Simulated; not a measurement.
## Angle-resolved view of the (100) face of fcc Cu (8-atom slab)

Wanted: the bands by layer, the work function or ionisation potential, and valence spectra of the (100) face of fcc Cu (8-atom slab).

What experiments report for this system:
- Work function, clean Cu(100) surface: 4.65 eV (UPS (He I) secondary electron cut-off, normal emission; single crystal cleaned by Ar+ bombardment and annealing in UHV). “Self-assembly of the chiral donor-acceptor molecule DCzDCN on Cu(100)”, 2023, arxiv:2310.19534.
- Work function, bare Cu(100) surface: 4.73 eV (clean single crystal surface, literature value; cited literature value, quoted in passing; measurement method and temperature not given). Quoted in “Contrasting Mechanisms for Photodissociation of Methyl Halides Adsorbed on Thin Films of C6H6 and C6F6”, 2021, arxiv:2101.10381.

Calculated with an electronic-structure code; DFT, PBEsol, plane-wave PAW, default files, scalar-relativistic.

### 1. The structure

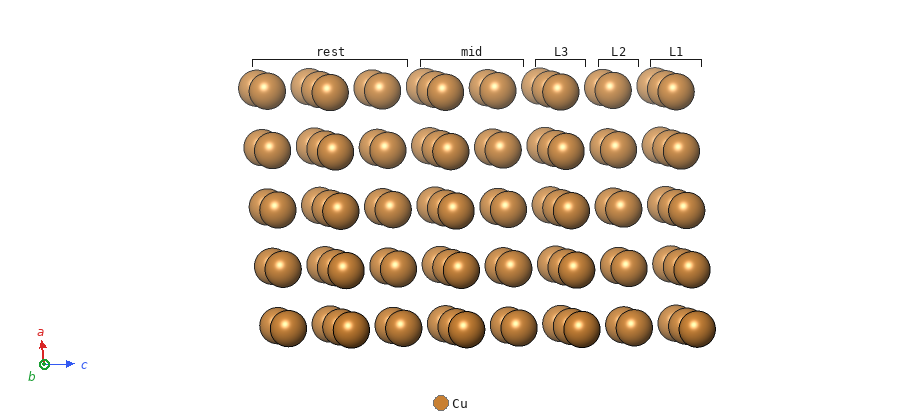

The starting structure, seen from the side, with the c axis across the page (copper orange). 4×2×1 cells are drawn. Some periodic images of atoms are drawn too.

The cell holds 8 atoms: 8 Cu. Cell: a = 2.556 Å, b = 3.615 Å, c = 25.652 Å, α = 90.0°, β = 90.0°, γ = 135.0°. It derives from Cu. How the cell was made: stoichiometric; both faces alike. Regions: L1, 1 atom (1 Cu); L2, 1 atom (1 Cu); L3, 1 atom (1 Cu); mid, 2 atoms (2 Cu); rest, 3 atoms (3 Cu). Vacuum lies along c.

### 2. Relaxing the atoms

The cut or typed positions aren't at rest, and spectra shift with geometry, so the relaxation comes first. 2 atoms are held to stand for the bulk.

input.yaml

```yaml
crystal:
  lattice:
    - [2.556191014, 0.0, 0.0]
    - [-2.556191014, 2.556191014, 0.0]
    - [0.0, 0.0, 25.6525]
  atoms:
    - { symbol: Cu, position: [1.0, 1.0, 0.746613391] }
    - { symbol: Cu, position: [1.0, 0.5, 0.676152422] }
    - { symbol: Cu, position: [1.0, 1.0, 0.605691453] }
    - { symbol: Cu, position: [1.0, 0.5, 0.535230484] }
    - { symbol: Cu, position: [1.0, 1.0, 0.464769516] }
    - { symbol: Cu, position: [1.0, 0.5, 0.394308547] }
    - { symbol: Cu, position: [1.0, 1.0, 0.323847578] }
    - { symbol: Cu, position: [1.0, 0.5, 0.253386609] }
kpoints:
  mp_grid: { grid: [16, 16, 1] }
scf:
  occupations: { method: fermi_dirac, width: 0.05 }
  n_extra_bands: 8
hamiltonian:
  xc: pbesol
  pseudopotentials: { kind: paw }
output:
  forces: true
  write_potential: true
  volumetric_format: []
relax:
  f_tol: 0.03
  max_steps: 45
  constraints: [{ sites: [3, 4] }]
```

Command:

```console
> dft run input.yaml --threads 4 --pin off --max-ram 12288MiB --backend cpu --events-out ev --progress --plain --runs-dir out
```

Numbers of over 12 decimals in the logs are rounded to 6 here.

The program printed:

```text
scf.n_extra_bands = 8 over 76 filled bands (N_el = 152.0): the run solves 84 bands
Engine: dft, aarch64-unknown-linux-gnu
Pseudopotentials: kind: paw
Pseudopotential: Cu, paw, valence charge 19, recommended cutoff 420 eV (normal), Cu.paw
Functional definition: PBEsol
  exchange = pbesol_x
  correlation = pbesol_c
Crystal: 8 atoms, lattice volume = 167.616 Å³
Basis set: ecut = 420 eV, 3289 PW (Γ), exchange–correlation on 36×50×360 points (8 copies of the dense FFT grid, shifted against one another)
Bands: 84, of which v1, the nominal top of the filled ones, is band 76 counted from 1 (75 counted from 0)
Symmetry: 16 space group operations
Space group: P4/nmm (ITA 129), of the structure as read, at distance tolerance 5.5e-5 Å
k-points: 45 of 256
Non-local potential: Cu, projectors of the file, l = 0: 3, l = 1: 2, l = 2: 3, l = 3: 1
PAW form: soft (Blöchl's): semilocal exchange-correlation on the pseudo side does not see the compensation charge
PAW frozen core: Cu, regenerated for the run's functional, and the local potential with it (the file was generated under x = pbe(κ = 0.804, μ = 0.219515), c = pbe(β = 0.066725))
PAW one-centre angular grid: Cu, 590 points (default); XC on 64 Gauss nodes
Initial density: superposition of atomic densities (neutral atoms: chi_scale 0, normalization atom), corrected by the library's trained network
Initial wavefunctions: pseudopotential atomic-orbital guess
Functional: x = pbesol(κ = 0.804, μ = 0.123457), c = pbesol(β = 0.046)
SCF iter   1: F=—  HF=-52708.641691 eV  |F-HF|=—  |Δ(HF+E_count)|=         —  Δρ=1.66e-2  dr2=3.53e-1  ethr=1.77e-3  ⟨swp⟩=6.2  Hψ=14065  notcnv=0
preconditioner: auto → LDOS  [metal: Δε(μ)=0.079 eV  Ē_g=6.287 eV  σ=0.050 eV  W_gap=0.36  n_scr=56 (ndim 8)  ℏωp=26.9 eV  f_vac=0.407  D(μ)=2.97/eV (n_scr^D=14)  β→1.0]
SCF iter   2: F=—  HF=-52709.146691 eV  |F-HF|=—  |Δ(HF+E_count)|=   5.05e-1  Δρ=4.84e-2  dr2=2.11e0  ethr=2.32e-4  ⟨swp⟩=3.1  Hψ=10108  notcnv=0  defer=70  recentre
SCF iter   3: F=—  HF=-52708.586286 eV  |F-HF|=—  |Δ(HF+E_count)|=   5.60e-1  Δρ=3.01e-3  dr2=1.92e-2  ethr=2.32e-4  ⟨swp⟩=3.0  Hψ=8684  notcnv=0  defer=71
SCF iter   4: F=—  HF=-52708.584351 eV  |F-HF|=—  |Δ(HF+E_count)|=   1.93e-3  Δρ=2.12e-3  dr2=5.93e-3  ethr=1.26e-5  ⟨swp⟩=2.1  Hψ=6275  notcnv=0  defer=71
SCF iter   5: F=—  HF=-52708.583574 eV  |F-HF|=—  |Δ(HF+E_count)|=   7.78e-4  Δρ=3.71e-4  dr2=1.46e-4  ethr=3.90e-6  ⟨swp⟩=2.0  Hψ=5557  notcnv=0  defer=71
SCF iter   6: F=—  HF=-52708.583600 eV  |F-HF|=—  |Δ(HF+E_count)|=   2.64e-5  Δρ=1.81e-4  dr2=4.14e-5  ethr=9.62e-8  ⟨swp⟩=2.9  Hψ=6626  notcnv=0  defer=71
SCF iter   7: F=-52708.583620 eV  HF=-52708.583621 eV  |F-HF|=1.68e-6  |Δ(HF+E_count)|=   2.16e-5  Δρ=4.93e-5  dr2=5.29e-6  ethr=1.48e-8  ⟨swp⟩=12.1  Hψ=39501  notcnv=0
SCF 1 converged in 7 iterations: F = -52708.583620 eV  dr2 = 5.29e-6
  greatest PAW one-centre occupation: 1.000 electrons in one spin orbital (limit 2), on the Cu atom at site 7 (counted from 0), in its partial waves of l = 0
relax step   1: F+E_penalty+E_count = -52708.58361977 eV  Δ(F+E_penalty+E_count) = +0.000e0 eV  max|allowed force component| = 4.692e-1 eV/Å  Δτ_max = 0.0000 Å  (7 SCF iters, dr2 threshold 2.25e-5 eV, accepted)
Initial density: handed on by an earlier stage of this run
Initial wavefunctions: those handed on with the density
iter 1 solved again at ethr=9.51e-5 eV; its pass at ethr=3.10e-3 eV (dr2=1.45e-1 eV) is discarded
SCF iter   1: F=—  HF=-52708.684150 eV  |F-HF|=—  |Δ(HF+E_count)|=         —  Δρ=1.14e-2  dr2=1.40e-1  ethr=9.51e-5  ⟨swp⟩=2.0  Hψ=14212  notcnv=0  defer=71
preconditioner: auto → LDOS  [metal: Δε(μ)=0.062 eV  Ē_g=6.464 eV  σ=0.050 eV  W_gap=0.29  n_scr=56 (ndim 8)  ℏωp=26.9 eV  f_vac=0.414  D(μ)=2.72/eV (n_scr^D=12)  β→1.0]
SCF iter   2: F=—  HF=-52708.720590 eV  |F-HF|=—  |Δ(HF+E_count)|=   3.64e-2  Δρ=1.92e-2  dr2=3.74e-1  ethr=9.19e-5  ⟨swp⟩=2.8  Hψ=7459  notcnv=0  defer=71  recentre
SCF iter   3: F=—  HF=-52708.656048 eV  |F-HF|=—  |Δ(HF+E_count)|=   6.45e-2  Δρ=8.62e-3  dr2=9.75e-2  ethr=9.19e-5  ⟨swp⟩=2.6  Hψ=8123  notcnv=0  defer=73
SCF iter   4: F=—  HF=-52708.640138 eV  |F-HF|=—  |Δ(HF+E_count)|=   1.59e-2  Δρ=5.21e-4  dr2=2.73e-3  ethr=6.41e-5  ⟨swp⟩=2.0  Hψ=5780  notcnv=0  defer=73
SCF iter   5: F=—  HF=-52708.640278 eV  |F-HF|=—  |Δ(HF+E_count)|=   1.41e-4  Δρ=7.43e-4  dr2=5.25e-4  ethr=1.79e-6  ⟨swp⟩=2.4  Hψ=5839  notcnv=0  defer=73
SCF iter   6: F=—  HF=-52708.640151 eV  |F-HF|=—  |Δ(HF+E_count)|=   1.27e-4  Δρ=1.55e-4  dr2=2.13e-5  ethr=3.45e-7  ⟨swp⟩=2.0  Hψ=5576  notcnv=0  defer=73
SCF iter   7: F=—  HF=-52708.640172 eV  |F-HF|=—  |Δ(HF+E_count)|=   2.13e-5  Δρ=1.80e-4  dr2=3.80e-5  ethr=9.05e-9  ⟨swp⟩=12.8  Hψ=40465  notcnv=0
SCF iter   8: F=-52708.640158 eV  HF=-52708.640169 eV  |F-HF|=1.09e-5  |Δ(HF+E_count)|=   2.83e-6  Δρ=9.69e-5  dr2=9.87e-6  ethr=9.05e-9  ⟨swp⟩=9.8  Hψ=33457  notcnv=0
SCF 2 converged in 8 iterations: F = -52708.640158 eV  dr2 = 9.87e-6
relax step   2: F+E_penalty+E_count = -52708.64015848 eV  Δ(F+E_penalty+E_count) = -5.654e-2 eV  max|allowed force component| = 3.049e-1 eV/Å  Δτ_max = 0.0949 Å  (8 SCF iters, dr2 threshold 1.38e-5 eV, accepted)
SCF iter   1: F=—  HF=-52708.820348 eV  |F-HF|=—  |Δ(HF+E_count)|=         —  Δρ=2.12e-2  dr2=5.17e-1  ethr=2.68e-3  ⟨swp⟩=5.7  Hψ=9863  notcnv=0  defer=21
preconditioner: auto → LDOS  [metal: Δε(μ)=0.066 eV  Ē_g=6.560 eV  σ=0.050 eV  W_gap=0.32  n_scr=56 (ndim 8)  ℏωp=26.9 eV  f_vac=0.426  D(μ)=2.17/eV (n_scr^D=12)  β→1.0]
SCF iter   2: F=—  HF=-52708.978549 eV  |F-HF|=—  |Δ(HF+E_count)|=   1.58e-1  Δρ=3.67e-2  dr2=1.35e0  ethr=3.40e-4  ⟨swp⟩=3.0  Hψ=9765  notcnv=0  defer=79  recentre
SCF iter   3: F=—  HF=-52708.727748 eV  |F-HF|=—  |Δ(HF+E_count)|=   2.51e-1  Δρ=1.57e-2  dr2=3.20e-1  ethr=3.40e-4  ⟨swp⟩=3.0  Hψ=8092  notcnv=0  defer=79
SCF iter   4: F=—  HF=-52708.675777 eV  |F-HF|=—  |Δ(HF+E_count)|=   5.20e-2  Δρ=1.77e-3  dr2=5.03e-3  ethr=2.11e-4  ⟨swp⟩=2.1  Hψ=6439  notcnv=0  defer=79
SCF iter   5: F=—  HF=-52708.676072 eV  |F-HF|=—  |Δ(HF+E_count)|=   2.94e-4  Δρ=1.95e-3  dr2=3.65e-3  ethr=3.31e-6  ⟨swp⟩=3.0  Hψ=8862  notcnv=0  defer=79
SCF iter   6: F=—  HF=-52708.675355 eV  |F-HF|=—  |Δ(HF+E_count)|=   7.16e-4  Δρ=2.37e-4  dr2=8.18e-5  ethr=2.40e-6  ⟨swp⟩=2.0  Hψ=5603  notcnv=0  defer=79
SCF iter   7: F=—  HF=-52708.675480 eV  |F-HF|=—  |Δ(HF+E_count)|=   1.25e-4  Δρ=4.23e-4  dr2=2.52e-4  ethr=5.38e-8  ⟨swp⟩=3.0  Hψ=8194  notcnv=0  defer=79
SCF iter   8: F=—  HF=-52708.675464 eV  |F-HF|=—  |Δ(HF+E_count)|=   1.63e-5  Δρ=2.07e-4  dr2=5.32e-5  ethr=5.38e-8  ⟨swp⟩=2.0  Hψ=5597  notcnv=0  defer=79
SCF iter   9: F=-52708.675458 eV  HF=-52708.675458 eV  |F-HF|=8.84e-7  |Δ(HF+E_count)|=   5.39e-6  Δρ=4.37e-5  dr2=2.11e-6  ethr=3.82e-9  ⟨swp⟩=10.8  Hψ=35766  notcnv=0
SCF 3 converged in 9 iterations: F = -52708.675458 eV  dr2 = 2.11e-6
relax step   3: F+E_penalty+E_count = -52708.67545759 eV  Δ(F+E_penalty+E_count) = -3.530e-2 eV  max|allowed force component| = 4.087e-2 eV/Å  Δτ_max = 0.1614 Å  (9 SCF iters, dr2 threshold 5.81e-6 eV, accepted)
SCF iter   1: F=—  HF=-52708.676705 eV  |F-HF|=—  |Δ(HF+E_count)|=         —  Δρ=1.45e-3  dr2=1.92e-3  ethr=2.39e-5  ⟨swp⟩=3.3  Hψ=7477  notcnv=0  defer=78
preconditioner: auto → LDOS  [metal: Δε(μ)=0.035 eV  Ē_g=6.582 eV  σ=0.050 eV  W_gap=0.17  n_scr=56 (ndim 8)  ℏωp=26.9 eV  f_vac=0.426  D(μ)=2.37/eV (n_scr^D=12)  β→1.0]
SCF iter   2: F=—  HF=-52708.676524 eV  |F-HF|=—  |Δ(HF+E_count)|=   1.81e-4  Δρ=1.77e-3  dr2=3.46e-3  ethr=1.27e-6  ⟨swp⟩=2.8  Hψ=8405  notcnv=0  defer=79
SCF iter   3: F=—  HF=-52708.676612 eV  |F-HF|=—  |Δ(HF+E_count)|=   8.77e-5  Δρ=1.97e-3  dr2=4.16e-3  ethr=1.27e-6  ⟨swp⟩=2.9  Hψ=7341  notcnv=0  defer=79
SCF iter   4: F=—  HF=-52708.675981 eV  |F-HF|=—  |Δ(HF+E_count)|=   6.31e-4  Δρ=8.49e-4  dr2=7.23e-4  ethr=1.27e-6  ⟨swp⟩=2.0  Hψ=5320  notcnv=0  defer=79
SCF iter   5: F=—  HF=-52708.675830 eV  |F-HF|=—  |Δ(HF+E_count)|=   1.51e-4  Δρ=1.99e-4  dr2=3.97e-5  ethr=4.75e-7  ⟨swp⟩=2.0  Hψ=5274  notcnv=0  defer=79
SCF iter   6: F=—  HF=-52708.675894 eV  |F-HF|=—  |Δ(HF+E_count)|=   6.49e-5  Δρ=2.62e-5  dr2=7.32e-7  ethr=2.61e-8  ⟨swp⟩=2.2  Hψ=6188  notcnv=0  defer=79
SCF iter   7: F=—  HF=-52708.675895 eV  |F-HF|=—  |Δ(HF+E_count)|=   7.97e-7  Δρ=1.35e-5  dr2=2.39e-7  ethr=4.81e-10  ⟨swp⟩=3.0  Hψ=7502  notcnv=0  defer=79
SCF iter   8: F=-52708.675895 eV  HF=-52708.675895 eV  |F-HF|=1.08e-8  |Δ(HF+E_count)|=   1.92e-7  Δρ=5.99e-6  dr2=3.91e-8  ethr=6.58e-11  ⟨swp⟩=10.0  Hψ=28342  notcnv=0
SCF 4 converged in 8 iterations: F = -52708.675895 eV  dr2 = 3.91e-8
relax step   4: F+E_penalty+E_count = -52708.67589541 eV  Δ(F+E_penalty+E_count) = -4.378e-4 eV  max|allowed force component| = 8.982e-4 eV/Å  Δτ_max = 0.0140 Å  (8 SCF iters, accepted)
NSCF: frozen V_eff on 45 k-points
the band table was solved once a step of the walk had ended and its energy, with any forces and stress, was formed, with the checks that follow a solve (18126 applications of the Hamiltonian). They found nothing against the state; the energy, forces and stress were not computed again (output.eigenvalues in the input reference)
WARN: The output density's exchange-correlation potential varies sharply where the density is thin. Do not read a vacuum level from v_tot or v_xc, or from such a field of the output density. On a cell that repeats whose density bears no net charge and no dipole along the vacuum's axis use v_es (v_loc + v_h of the components); under efield.dipole_correction with no amplitude use v_es + v_field, which holds any externa [...]
SCF converged after 8 iterations
Free energy (F): -52708.675895 eV
Harris-Foulkes:  -52708.675895 eV  (|F-HF|=1.08e-8)
Internal energy: -52708.656110 eV  (E = F + TS)
E sigma→0 (E₀):  -52708.666003 eV
Entropy (-TS):   -0.019786 eV (-2.473 meV/atom)
Fermi energy:    7.357124 eV
--- Per-component energies (eV) ---
  E_band       = -4287.018903
  E_kinetic    = 2402.296867
  E_local      = -319081.723119  (includes V_loc(G=0)·N_el)
  E_nonlocal   = 3137.419190
  E_hartree    = 156889.718712
  E_xc         = -710.807563
  E_vxc        = -921.215540  (∫ρ·V_xc dr)
  E_paw        = -13014.909652  (= ΣΔE_a)
  E_vpaw       = -3603.240546  (= ΣTr[D̂ρ^β])
  E_aug_tail   = 0.002060  (compensation charges beyond the density's cutoff)
  E_ewald      = 117667.697778
  E_core_change = 1.649618  (= ΣΔE_core)
  E_smearing   = -0.019786  (= −TS)
  E_closure    = 0.000000  (closes the sum)
  Σ components = -52708.675895   (vs F -52708.675895, Δ=0.00e0)
--- Forces (eV/Å), atoms counted from 1 ---
  atom   1  Cu    -0.00000000     0.00000000    -0.00028310
  atom   2  Cu     0.00000000     0.00000000    -0.00007140
  atom   3  Cu     0.00000000    -0.00000000    -0.00089822
  atom   4  Cu    -0.00000000    -0.00000000    -0.26038046
  atom   5  Cu    -0.00000000    -0.00000000     0.26038046
  atom   6  Cu     0.00000000    -0.00000000     0.00089822
  atom   7  Cu     0.00000000     0.00000000     0.00007140
  atom   8  Cu    -0.00000000     0.00000000     0.00028310
  max |Σ_I F_I| component: 5.98e-17 eV/Å
--- Band table (eV; the first three rows and the last of 45) ---
  k-point 0: bands = [... 72 lower, 5.8406, 5.8406, 5.8870, 5.8881, 5.9159, 5.9159, 6.7415, 8.1649, ... 4 higher]
  k-point 1: bands = [... 72 lower, 5.7911, 5.8441, 5.8469, 5.8708, 5.8886, 5.9294, 6.9642, 8.3509, ... 4 higher]
  k-point 2: bands = [... 72 lower, 5.7254, 5.7993, 5.8085, 5.9110, 5.9242, 6.2504, 7.4431, 8.8282, ... 4 higher]
  k-point 44: bands = [... 72 lower, 8.9415, 8.9415, 9.8584, 9.8584, 11.2014, 11.2014, 12.6837, 12.6837, ... 4 higher]
--- Relaxed structure (4 steps of the walk, 4 accepted, 0 SCFs on fresh bases) ---
  F+E_penalty+E_count = -52708.67589541 eV   max|allowed force component| = 8.982e-4 eV/Å
  atoms:
    - { symbol: Cu, position: [1.0, 1.0, 0.737168] }
    - { symbol: Cu, position: [1.0, 0.5, 0.671306] }
    - { symbol: Cu, position: [1.0, 1.0, 0.603049] }
    - { symbol: Cu, position: [1.0, 0.5, 0.535230484] }
    - { symbol: Cu, position: [1.0, 1.0, 0.464769516] }
    - { symbol: Cu, position: [1.0, 0.5, 0.396951] }
    - { symbol: Cu, position: [1.0, 1.0, 0.328694] }
    - { symbol: Cu, position: [1.0, 0.5, 0.262832] }
```

Elapsed: 51 s, on 4 threads of Arm Neoverse V1, shared host; peak memory 0.9 GiB.

Step by step:

```
step  energy less that of the first step (eV)  largest force component (eV/Å)
   1                                   0.0000                          0.4692
   2                                  -0.0565                          0.3049
   3                                  -0.0918                          0.0409
   4                                  -0.0923                          0.0009
```

Forces are held to the 16 operations that the run works with; a distortion that breaks them can't arise in this run.

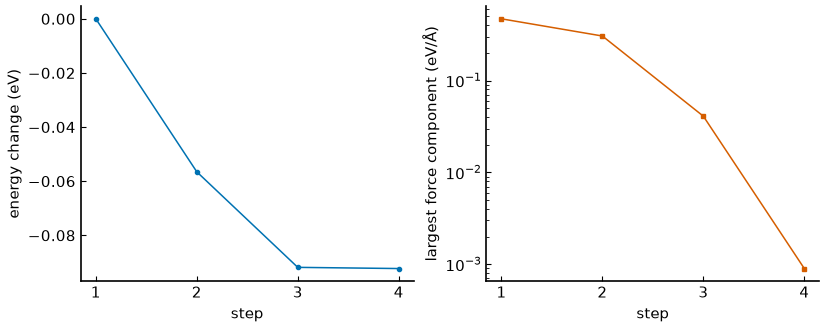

Energy and largest force along the relaxation.

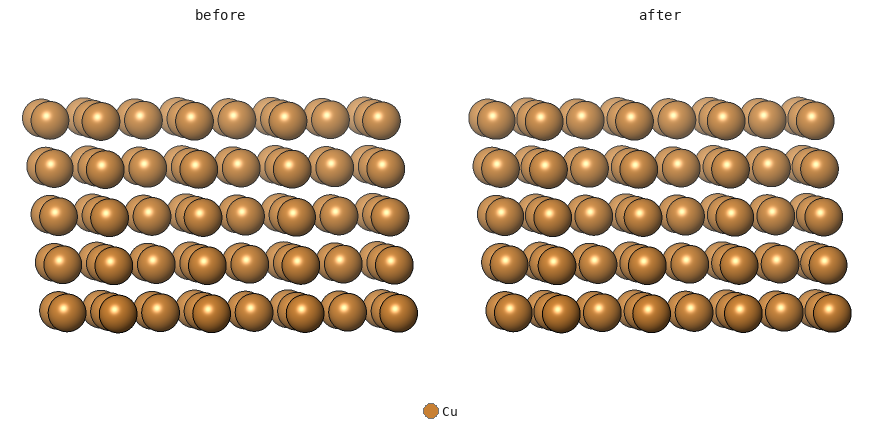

The structure before and after the relaxation, drawn at the same scale.

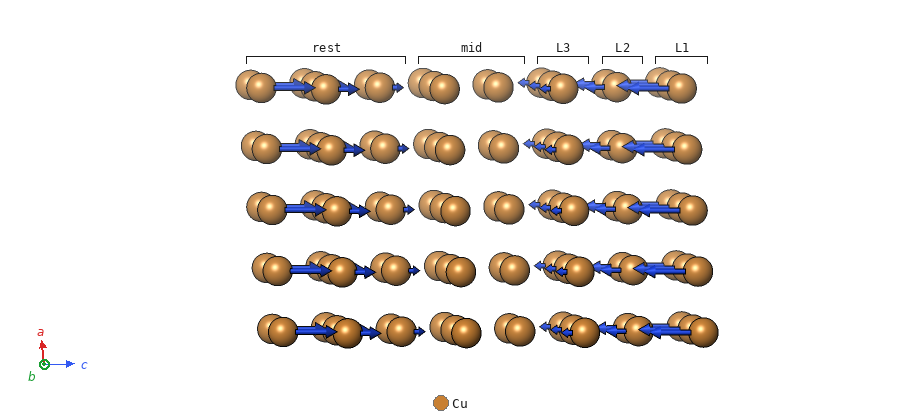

Displacements in the relaxation, exaggerated; the longest in the cell stands for 0.24 Å. 4×2×1 cells are drawn. Some periodic images of atoms are drawn too.

The atoms that moved most (Å):

```
atom     dx     dy      dz  length
 Cu1  0.000  0.000  -0.242   0.242
 Cu8  0.000  0.000   0.242   0.242
 Cu2  0.000  0.000  -0.124   0.124
 Cu7  0.000  0.000   0.124   0.124
 Cu6  0.000  0.000   0.068   0.068
 Cu3  0.000  0.000  -0.068   0.068
```

This step gave:

| Property | Result |
| --- | --- |
| free energy | -52708.6759 eV |
| energy at zero smearing | -52708.6660 eV |
| smearing term TS | 0.01979 eV |
| Fermi energy | 7.357 eV |
| symmetry operations | 16 |
| work function, upper face | 4.648 eV |
| work function, lower face | 4.648 eV |

The relaxation ends 12 meV an atom lower, with a largest force component of 9.0e-4 eV/Å on the free atoms.

(Part 1 of 3 ends here.)

[Logs are printed without paths, hosts, clocks, repeated set-up lines and the standing remarks that a program may print on its own settings, such as how far it seeks lower states.]

[Hosts, paths, dates, database ids (printed as entryN), source tags and the programs' standing remarks are cut or masked in the printed files.]

[Maps of the electrostatic potential energy from the program leave out the sawtooth potential of an applied field or a dipole correction, so their vacuum need not be flat; work functions include it.]
